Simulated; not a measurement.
# Run report: CH3NSTe, single-point calculation

- system: CH3NSTe, multiplicity 9, SMILES N=C(S)[TeH]
- method: UKS rPW86-PBE-d3bj/def2-mTZVP

Some settings of this run were made unusual or wrong on purpose. The geometry comes from this level: PBE0-D4/def2-TZVP.

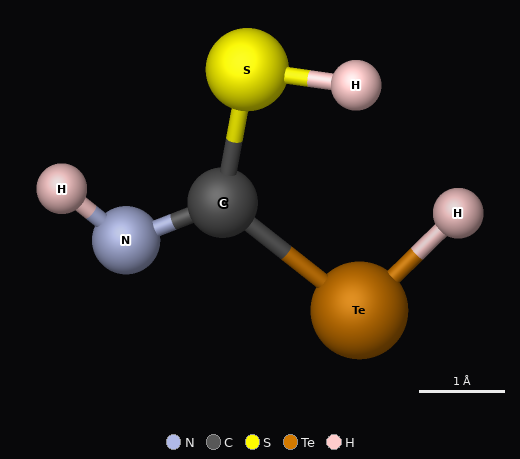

Figure 1. The structure (ball-and-stick view, seen at a tilt).

What the run reported

- outcome: converged
- total energy: −20706.9927 eV
- mean-field energy: −20706.7819 eV
- dispersion energy: −0.2107 eV
- ⟨S²⟩: 20.007
- SCF solution under orbital rotations: stable
- hardware: 2 threads of Arm Neoverse V2, 23 GiB of memory available, shared host
- wall time: 9 s (CPU time 18 s)
- peak memory: 0.38 GiB

A setting was made wrong on purpose: spin. The program still converged, but the numbers can't be taken as results for the intended system.

Input
```yaml
crystal:
  periodic: [false, false, false]
  atoms:
    - {symbol: N, position_ang: [1.251293, -1.232800, 0.280707]}
    - {symbol: C, position_ang: [0.368074, -0.361855, 0.074152]}
    - {symbol: S, position_ang: [-0.058405, 0.909306, 1.227695]}
    - {symbol: Te, position_ang: [-0.632493, -0.512330, -1.792067]}
    - {symbol: H, position_ang: [1.748633, -1.109886, 1.162325]}
    - {symbol: H, position_ang: [-0.787593, 1.671503, 0.401322]}
    - {symbol: H, position_ang: [-1.828209, 0.568062, -1.399833]}
basis:
  gaussian: {orbitals: def2-mTZVP}
magnetization: {spin_polarized: true, initial_magnetization: 8}
hamiltonian: {xc: {name: rPW86-PBE}, dispersion: d3bj}
```

Run as:
```bash
dft run in.yaml --threads 2 --pin off --events-out ev --progress --plain --max-ram 4352MiB
```

Output
```
Functional definition: rPW86-PBE
  name "rPW86-PBE"
  cite "Murray, Lee & Langreth, J. Chem. Theory Comput. 5, 2754 (2009) doi:10.1021/ct900365q"
  cite "Perdew, Burke & Ernzerhof, Phys. Rev. Lett. 77, 3865 (1996) doi:10.1103/PhysRevLett.77.3865"
  parent pbe
  exchange = rpw86_x
  correlation = pbe_c
1040 factors; their error is unknown
mean field evaluation 1: about -20685.8992 eV, gradient 6.3e1 eV
mean field evaluation 2: about -20383.5280 eV, gradient 1.8e2 eV
mean field evaluation 4: about -20694.9604 eV, gradient 3.7e1 eV
mean field evaluation 8: about -20706.9182 eV, gradient 1.2e0 eV
mean field evaluation 16: about -20706.7818 eV, gradient 7.6e-3 eV
mean field evaluation 32: about -20703.3075 eV, gradient 8.6e0 eV
mean field -20706.78183756 eV, -760.9601969694 hartree, gradient 4.2e-5 eV, S^2 20.007082; 6 other end points of the search recorded, 0 dependent functions left out
reference -20706.78194900 eV, -760.9602010648 hartree; 32, 24 occupied and 73, 81 virtual orbitals, 1040 factors
Total energy: -20706.99267868 eV, -760.9679452378 hartree
```
